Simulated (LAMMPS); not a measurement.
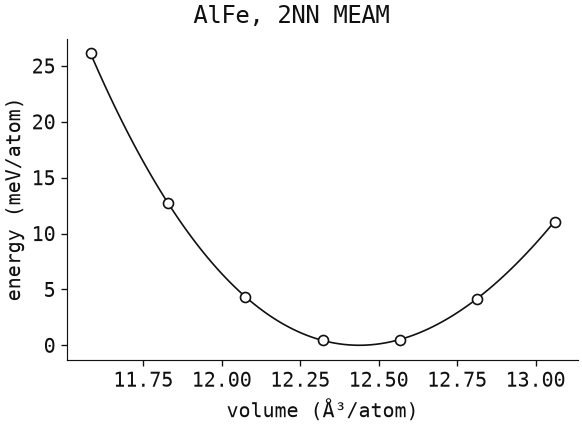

The figure shows the energy against volume for AlFe, space group Pm-3m (No. 221).

The given structure:
```xyz
2
Lattice="2.9100 0.0000 0.0000 0.0000 2.9100 0.0000 0.0000 0.0000 2.9100" Properties=species:S:1:pos:R:3 pbc="T T T"
Fe    1.4550    1.4550    1.4550
Al    0.0000    0.0000    0.0000
```

Method: interatomic potential or force field; energies at scaled volumes of the given cell, shape and fractions fixed unless a setting frees them, counted from the fit's minimum, third-order Birch-Murnaghan fit (LAMMPS 22 Jul 2025 update 4).

```json
{"setting": "method", "value": "2NN MEAM"}
{"setting": "potentials", "value": "MoCoNiVFeAlCr_2nn.meam"}
```

This calculation gives: equilibrium volume 12.44 Å³/atom and bulk modulus 125 GPa.

Now Fe is replaced by Co on all its sites, which gives AlCo in the same structure. Predict the effect.

The equilibrium volume falls from 12.44 to 11.70 Å³/atom (−5.9 %) and the bulk modulus rises from 125 to 162 GPa (+30 %).

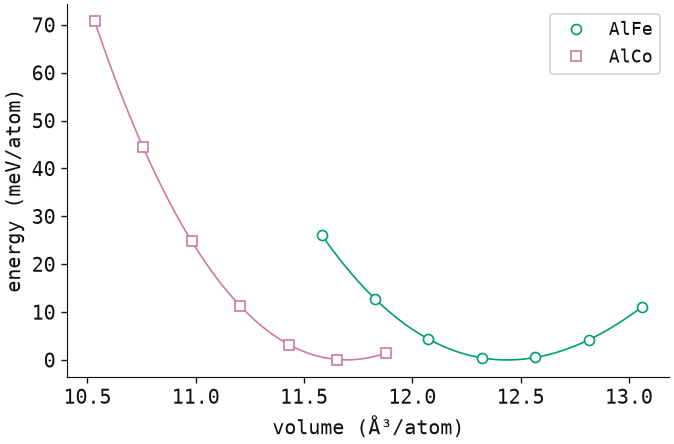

The two results together.

V0 and the bulk modulus come from third-order Birch–Murnaghan fits.

Time and hardware: of two timed runs behind this, the shorter took 0.19 s of wall time and the longer 0.28 s, on one thread of Arm Neoverse N1 or Arm Neoverse V2. Launch command: `lmp -in in.lammps -log none -nocite`. The hosts were shared with other jobs.
